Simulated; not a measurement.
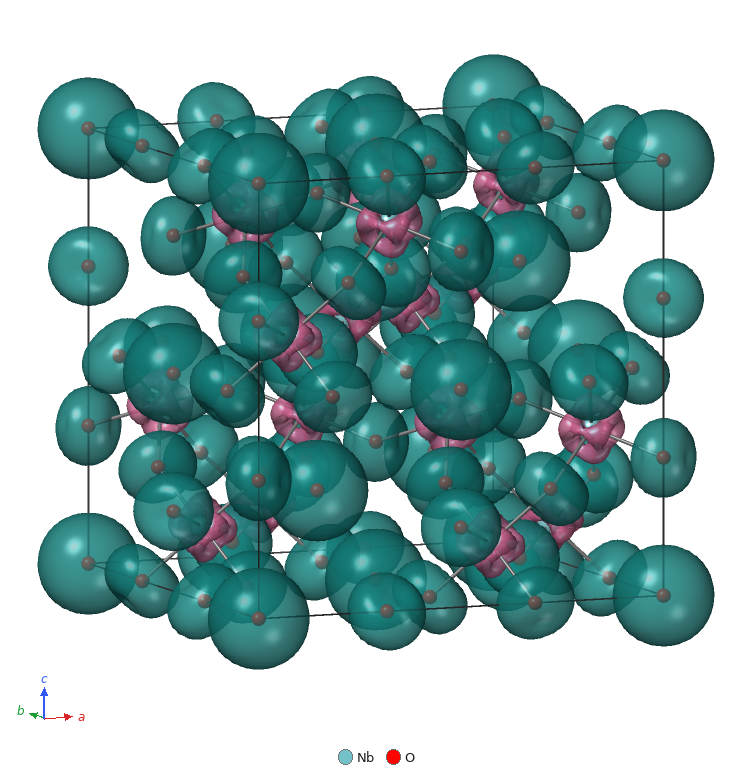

Figure 1: Nb2O7. Isosurfaces of the spin density (up minus down) at +0.02 (teal) and −0.02 e/Å³ (pink), seen slightly off an axis. Sticks mark near contacts.

Space group Fd-3m; spin-polarised.

All numbers below come from DFT PBE, scalar-relativistic, plane waves, PAW.

The density is the valence pseudo-density of a PAW calculation; it isn't the true density close to the nuclei.

**Describe the spin distribution.**

The largest spin moments sit on O: +2.1 μB (×8) in one cell of 72 atoms, with smaller moments on other sites: Nb (up to −0.05 μB) and O (up to +0.31 μB): parallel main moments (a ferromagnetic arrangement) in this solution. The cell of the calculation (18 atoms) carries 8.0 μB of net spin moment.

Run time: the PBE single point behind this (18 atoms in its input) took 2.4 min on 4 threads of Intel Xeon at 2.5 GHz (Skylake/Cascade Lake), with a peak memory of 2.3 GiB. The host was shared, and the program was a development build.
